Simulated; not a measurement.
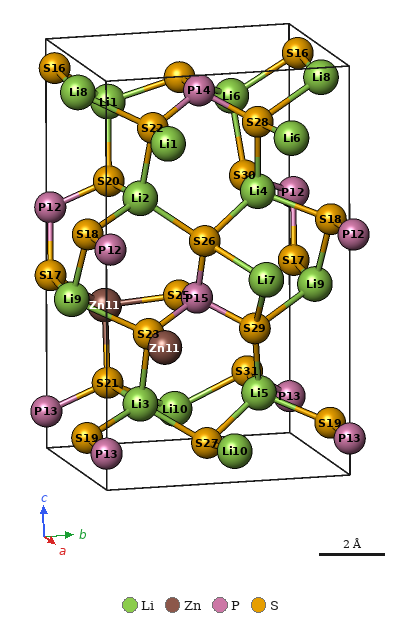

Figure 1. The input geometry (ball-and-stick view of the cell of the calculation, seen slightly off an axis; atoms are numbered from 1 in the order of the input).

# Field-gradient calculation, with input and output: Li₁₀ZnP₄S₁₆ (part 1 of 2)

System: Li₁₀ZnP₄S₁₆ (P1, 31 atoms in the cell).
Method: DFT, PBE, plane-wave PAW, default files, scalar-relativistic, no spin polarisation.

The structure derives from a Materials Project entry. Figures and captions count atoms from 1; the log counts them from 0 in places.

### The input
```yaml
crystal:
  lattice:
    - [6.156322, 0.0, 0.0]
    - [-0.015492, 7.918314, 0.0]
    - [-0.089864, -0.114397, 12.995693]
  atoms:
    - { symbol: Li, position: [0.001936, 0.254149, 0.837562] }
    - { symbol: Li, position: [0.501083, 0.263266, 0.652397] }
    - { symbol: Li, position: [0.508999, 0.259898, 0.150854] }
    - { symbol: Li, position: [0.501935, 0.745907, 0.651911] }
    - { symbol: Li, position: [0.502974, 0.749221, 0.158879] }
    - { symbol: Li, position: [0.007345, 0.760448, 0.833475] }
    - { symbol: Li, position: [0.936822, 0.673484, 0.482812] }
    - { symbol: Li, position: [0.51083, 0.004975, 0.921782] }
    - { symbol: Li, position: [0.513159, 0.977397, 0.41742] }
    - { symbol: Li, position: [0.015209, 0.522155, 0.07777] }
    - { symbol: Zn, position: [0.011585, 0.237005, 0.341352] }
    - { symbol: P, position: [0.001666, 0.01623, 0.587744] }
    - { symbol: P, position: [0.001784, 0.99857, 0.089549] }
    - { symbol: P, position: [0.499521, 0.506207, 0.907076] }
    - { symbol: P, position: [0.513239, 0.492418, 0.402322] }
    - { symbol: S, position: [0.108237, 0.00898, 0.939514] }
    - { symbol: S, position: [0.101216, 0.992138, 0.432935] }
    - { symbol: S, position: [0.664884, 0.006254, 0.590627] }
    - { symbol: S, position: [0.666924, 0.001195, 0.093371] }
    - { symbol: S, position: [0.106393, 0.230923, 0.654968] }
    - { symbol: S, position: [0.110548, 0.223519, 0.162418] }
    - { symbol: S, position: [0.605727, 0.289706, 0.834193] }
    - { symbol: S, position: [0.622633, 0.266161, 0.333229] }
    - { symbol: S, position: [0.164899, 0.508626, 0.904682] }
    - { symbol: S, position: [0.180883, 0.499812, 0.373086] }
    - { symbol: S, position: [0.617481, 0.499242, 0.551255] }
    - { symbol: S, position: [0.612569, 0.50771, 0.056685] }
    - { symbol: S, position: [0.60932, 0.719821, 0.833588] }
    - { symbol: S, position: [0.652897, 0.695755, 0.333881] }
    - { symbol: S, position: [0.106224, 0.790908, 0.647673] }
    - { symbol: S, position: [0.110595, 0.79792, 0.169314] }
kpoints:
  mp_grid: { grid: [5, 4, 3] }
scf:
  occupations: { method: fermi_dirac, width: 0.02 }
hamiltonian:
  xc: pbe
  pseudopotentials: { kind: paw }
output:
  forces: true
  stress: true
  populations: true
  efg:
    quadrupole_moments_barn: { Li: -0.0401, Zn: 0.122, S: -0.0694 }
    contact_densities: true
```

Run on 1 thread of Arm Neoverse V2, 24 GiB of memory available, shared host.

Command:
```bash
dft run input.yaml --threads 1 --pin off --max-ram 2560MiB --backend cpu --events-out ev --progress --plain --runs-dir out
```

### What the program printed
```
Engine: dft, aarch64-unknown-linux-gnu
Pseudopotentials: kind: paw
Pseudopotential: Li, paw, valence charge 3, recommended cutoff 420 eV (normal), Li.paw
Pseudopotential: Zn, paw, valence charge 12, recommended cutoff 420 eV (normal), Zn.paw
Pseudopotential: P, paw, valence charge 5, recommended cutoff 420 eV (normal), P.paw
Pseudopotential: S, paw, valence charge 6, recommended cutoff 420 eV (normal), S.paw
Functional definition: PBE
  parameter kappa = 0.804
  parameter beta = 0.06672455060314922
  exchange = pbe_x(kappa = kappa, mu = beta*pi^2/3)
  correlation = pbe_c(beta = beta)
Crystal: 31 atoms, lattice volume = 633.510 Å³
Basis set: ecut = 420 eV, 12401 PW (Γ), exchange–correlation on 90×108×180 points (8 copies of the dense FFT grid, shifted against one another)
Bands: 110, of which v1, the nominal top of the filled ones, is band 79 counted from 1 (78 counted from 0)
Symmetry: 1 space group operations
Space group: P1 (ITA 1), of the structure as read, at distance tolerance 8.6e-5 Å
k-points: 31 of 60 (time reversal used)
Non-local potential: Li, projectors of the file, l = 0: 3, l = 1: 2, l = 2: 1
Non-local potential: Zn, projectors of the file, l = 0: 2, l = 1: 2, l = 2: 3, l = 3: 1
Non-local potential: P, projectors of the file, l = 0: 2, l = 1: 2, l = 2: 2
Non-local potential: S, projectors of the file, l = 0: 2, l = 1: 2, l = 2: 2
PAW form: soft (Blöchl's): semilocal exchange-correlation on the pseudo side does not see the compensation charge
PAW one-centre angular grid: Li, 110 points (default); XC on 64 Gauss nodes
PAW one-centre angular grid: Zn, 590 points (default); XC on 64 Gauss nodes
PAW one-centre angular grid: P, 110 points (default); XC on 64 Gauss nodes
PAW one-centre angular grid: S, 110 points (default); XC on 64 Gauss nodes
Initial density: superposition of atomic densities (neutral atoms: chi_scale 0, normalization atom), corrected by the library's trained network
Initial wavefunctions: pseudopotential atomic-orbital guess
Functional: x = pbe(κ = 0.804, μ = 0.2195149727645171), c = pbe(β = 0.06672455060314922)
SCF iter   1: F=—  HF=-22848.884182 eV  |F-HF|=—  |Δ(HF+E_count)|=         —  Δρ=1.12e-3  dr2=1.32e-2  ethr=1.77e-3  ⟨swp⟩=7.5  Hψ=16617  notcnv=0  defer=455
preconditioner: auto → Resta (q_TF=auto, 2.165 Å⁻¹)  ε∞=3.8  [insulator: Δε(μ)=2.711 eV  Ē_g=10.403 eV  σ=0.020 eV  W_gap=1.00  n_scr=108 (ndim 8)  ℏωp=17.3 eV  f_vac=0.021  D(μ)=0.00/eV (n_scr^D=0)  ε∞_Penn≈3.8]
SCF iter   2: F=—  HF=-22848.874934 eV  |F-HF|=—  |Δ(HF+E_count)|=   9.25e-3  Δρ=6.22e-4  dr2=3.43e-3  ethr=8.38e-6  ⟨swp⟩=3.2  Hψ=7249  notcnv=0  defer=786
SCF iter   3: F=—  HF=-22848.875993 eV  |F-HF|=—  |Δ(HF+E_count)|=   1.06e-3  Δρ=2.28e-4  dr2=6.68e-4  ethr=2.17e-6  ⟨swp⟩=2.0  Hψ=4347  notcnv=0  defer=786
SCF iter   4: F=—  HF=-22848.876048 eV  |F-HF|=—  |Δ(HF+E_count)|=   5.53e-5  Δρ=7.97e-5  dr2=7.98e-5  ethr=4.23e-7  ⟨swp⟩=2.0  Hψ=3962  notcnv=0  defer=786
SCF iter   5: F=—  HF=-22848.876145 eV  |F-HF|=—  |Δ(HF+E_count)|=   9.63e-5  Δρ=4.81e-5  dr2=1.24e-5  ethr=5.05e-8  ⟨swp⟩=2.8  Hψ=6282  notcnv=0  defer=786
SCF iter   6: F=—  HF=-22848.876145 eV  |F-HF|=—  |Δ(HF+E_count)|=   8.63e-7  Δρ=3.11e-5  dr2=4.85e-6  ethr=7.88e-9  ⟨swp⟩=2.0  Hψ=4208  notcnv=0  defer=786
SCF iter   7: F=—  HF=-22848.876145 eV  |F-HF|=—  |Δ(HF+E_count)|=   3.62e-7  Δρ=1.12e-5  dr2=9.06e-7  ethr=3.07e-9  ⟨swp⟩=2.0  Hψ=3366  notcnv=0  defer=788
SCF iter   8: F=-22848.876145 eV  HF=-22848.876145 eV  |F-HF|=6.75e-9  |Δ(HF+E_count)|=   2.44e-7  Δρ=2.82e-6  dr2=6.76e-8  ethr=6.33e-11  ⟨swp⟩=16.7  Hψ=22920  notcnv=0
SCF 1 converged in 8 iterations: F = -22848.876145 eV  dr2 = 6.76e-8
  greatest PAW one-centre occupation: 1.000 electrons in one spin orbital (limit 2), on the Li atom at site 2 (counted from 0), in its partial waves of l = 0
SCF converged after 8 iterations
Free energy (F): -22848.876145 eV
Harris-Foulkes:  -22848.876145 eV  (|F-HF|=6.75e-9)
Internal energy: -22848.876145 eV  (E = F + TS)
E sigma→0 (E₀):  -22848.876145 eV
Fermi energy:    4.140215 eV
--- Per-component energies (eV) ---
  E_band       = -1157.340474
  E_kinetic    = 2359.599010
  E_local      = -6846.300306  (includes V_loc(G=0)·N_el)
  E_nonlocal   = 866.429334
  E_hartree    = 2469.907157
  E_xc         = -2052.322652
  E_vxc        = -1842.115132  (∫ρ·V_xc dr)
  E_paw        = -13920.824139  (= ΣΔE_a)
  E_vpaw       = -634.774545  (= ΣTr[D̂ρ^β])
  E_aug_tail   = -0.000170  (compensation charges beyond the density's cutoff)
  E_ewald      = -5725.364378
  E_smearing   = -0.000000  (= −TS)
  E_closure    = -0.000000  (closes the sum)
  Σ components = -22848.876145   (vs F -22848.876145, Δ=0.00e0)
--- Forces (eV/Å), atoms counted from 1 ---
  atom   1  Li    -0.00070873     0.00930575     0.00817796
  atom   2  Li    -0.00246136    -0.02063683     0.00575871
  atom   3  Li     0.00331338    -0.00701542     0.00003561
  atom   4  Li    -0.00021964    -0.00495287    -0.00340261
  atom   5  Li     0.01352540     0.00918953     0.00199068
  atom   6  Li     0.00293280    -0.01067347     0.00717506
  atom   7  Li     0.01186917    -0.00769617    -0.01070131
  atom   8  Li    -0.00005795    -0.00691278     0.02563476
  atom   9  Li    -0.00708272     0.00742582     0.01786248
  atom  10  Li    -0.00501719    -0.00039584    -0.02284293
  atom  11  Zn    -0.00378204     0.00073932    -0.01223816
  atom  12  P     -0.02579019    -0.00824669    -0.07945207
  atom  13  P     -0.00470560     0.12807608    -0.03519847
  atom  14  P      0.01005040    -0.00382745    -0.00681647
  atom  15  P     -0.08580995    -0.11122587    -0.04203934
  atom  16  S      0.04422418     0.00540918    -0.09298651
  atom  17  S      0.00291877     0.03322991    -0.04956559
  atom  18  S     -0.09838187    -0.01406390    -0.01145095
  atom  19  S     -0.11364278     0.00729418    -0.01082724
  atom  20  S      0.05189030     0.08415959     0.06098921
  atom  21  S      0.01534971     0.01319101     0.04008491
  atom  22  S      0.03756902    -0.05027434    -0.03740111
  atom  23  S      0.03574001    -0.00818950    -0.01503547
  atom  24  S     -0.11335135    -0.00031698     0.00444592
  atom  25  S     -0.04973232    -0.02111169     0.00809319
  atom  26  S      0.02869438     0.00393696     0.13952356
  atom  27  S      0.03453546     0.00184374     0.11094449
  atom  28  S      0.04416624     0.06458955    -0.06548197
  atom  29  S      0.05027151     0.11059128    -0.05803271
  atom  30  S      0.04790345    -0.07298459     0.04214843
  atom  31  S      0.07579351    -0.13046484     0.08063245
  max |Σ_I F_I| component: 2.45e-5 eV/Å
--- Stress (GPa, compression-positive) ---
        0.043809       0.000272       0.022345
        0.000273       0.042255      -0.049647
        0.022345      -0.049647       0.086340
  P = ⅓ Tr σ = 0.0575 GPa (0.575 kbar)
--- PAW observables at the nuclei: V_zz in 10²¹ V/m², potentials from the cell's mean, atoms counted from 1 ---
  atom   1  Li V_zz =    -0.033309   η = 0.6408   by run symmetry: allowed   C_q = +0.0323 MHz
            electrostatic potential = -165.984141 V   contact ρ = 94.465961 e/Å³
  atom   2  Li V_zz =    -0.040610   η = 0.3415   by run symmetry: allowed   C_q = +0.0394 MHz
            electrostatic potential = -166.056763 V   contact ρ = 94.481474 e/Å³
  atom   3  Li V_zz =    +0.056041   η = 0.7795   by run symmetry: allowed   C_q = -0.0543 MHz
            electrostatic potential = -165.932875 V   contact ρ = 94.483323 e/Å³
  atom   4  Li V_zz =    -0.026843   η = 0.6502   by run symmetry: allowed   C_q = +0.0260 MHz
            electrostatic potential = -165.860373 V   contact ρ = 94.460657 e/Å³
  atom   5  Li V_zz =    -0.029757   η = 0.2461   by run symmetry: allowed   C_q = +0.0289 MHz
            electrostatic potential = -165.998383 V   contact ρ = 94.472074 e/Å³
  atom   6  Li V_zz =    -0.034008   η = 0.5331   by run symmetry: allowed   C_q = +0.0330 MHz
            electrostatic potential = -165.840308 V   contact ρ = 94.446291 e/Å³
  atom   7  Li V_zz =    +0.086383   η = 0.6560   by run symmetry: allowed   C_q = -0.0838 MHz
            electrostatic potential = -165.454485 V   contact ρ = 94.360364 e/Å³
  atom   8  Li V_zz =    +0.074779   η = 0.1793   by run symmetry: allowed   C_q = -0.0725 MHz
            electrostatic potential = -165.498779 V   contact ρ = 94.390274 e/Å³
  atom   9  Li V_zz =    +0.078197   η = 0.1266   by run symmetry: allowed   C_q = -0.0758 MHz
            electrostatic potential = -165.210321 V   contact ρ = 94.367659 e/Å³
  atom  10  Li V_zz =    +0.081611   η = 0.4043   by run symmetry: allowed   C_q = -0.0791 MHz
            electrostatic potential = -165.466936 V   contact ρ = 94.382881 e/Å³
  atom  11  Zn V_zz =    -2.469590   η = 0.6857   by run symmetry: allowed   C_q = -7.2852 MHz
            electrostatic potential = -3937.602048 V   contact ρ = 166603.386737 e/Å³
  atom  12  P  V_zz =    -1.958592   η = 0.8442   by run symmetry: allowed
            electrostatic potential = -1486.724890 V   contact ρ = 16016.549431 e/Å³
  atom  13  P  V_zz =    -1.930731   η = 0.8454   by run symmetry: allowed
            electrostatic potential = -1486.711780 V   contact ρ = 16016.640479 e/Å³
  atom  14  P  V_zz =    +0.186737   η = 0.5050   by run symmetry: allowed
            electrostatic potential = -1486.655350 V   contact ρ = 16016.411944 e/Å³
  atom  15  P  V_zz =    +1.751664   η = 0.8162   by run symmetry: allowed
            electrostatic potential = -1486.622990 V   contact ρ = 16016.819545 e/Å³
  atom  16  S  V_zz =   +20.186667   η = 0.0828   by run symmetry: allowed   C_q = -33.8749 MHz
            electrostatic potential = -1629.716944 V   contact ρ = 19766.498482 e/Å³
  atom  17  S  V_zz =   +17.517695   η = 0.5477   by run symmetry: allowed   C_q = -29.3962 MHz
            electrostatic potential = -1629.198376 V   contact ρ = 19768.426063 e/Å³
  atom  18  S  V_zz =   +20.131579   η = 0.0881   by run symmetry: allowed   C_q = -33.7825 MHz
            electrostatic potential = -1629.742444 V   contact ρ = 19766.472465 e/Å³
  atom  19  S  V_zz =   +20.497837   η = 0.0439   by run symmetry: allowed   C_q = -34.3971 MHz
            electrostatic potential = -1629.813227 V   contact ρ = 19766.252105 e/Å³
  atom  20  S  V_zz =   +19.974489   η = 0.0762   by run symmetry: allowed   C_q = -33.5189 MHz
            electrostatic potential = -1629.872746 V   contact ρ = 19767.845130 e/Å³
  atom  21  S  V_zz =   +18.241721   η = 0.4852   by run symmetry: allowed   C_q = -30.6112 MHz
            electrostatic potential = -1629.301733 V   contact ρ = 19767.708025 e/Å³
  atom  22  S  V_zz =   +20.420676   η = 0.0250   by run symmetry: allowed   C_q = -34.2676 MHz
            electrostatic potential = -1629.759623 V   contact ρ = 19766.719657 e/Å³
  atom  23  S  V_zz =   +18.419823   η = 0.4642   by run symmetry: allowed   C_q = -30.9100 MHz
            electrostatic potential = -1629.168713 V   contact ρ = 19767.538098 e/Å³
  atom  24  S  V_zz =   +20.622177   η = 0.0461   by run symmetry: allowed   C_q = -34.6058 MHz
            electrostatic potential = -1629.821957 V   contact ρ = 19766.353660 e/Å³
  atom  25  S  V_zz =   +19.173360   η = 0.4663   by run symmetry: allowed   C_q = -32.1745 MHz
            electrostatic potential = -1629.294132 V   contact ρ = 19768.276825 e/Å³
```

Cost: the run behind this (31 atoms in its input) needed 6.2 min (wall time) on one thread of Arm Neoverse V2. The machine was shared, so the time is rough. The program was a development build.
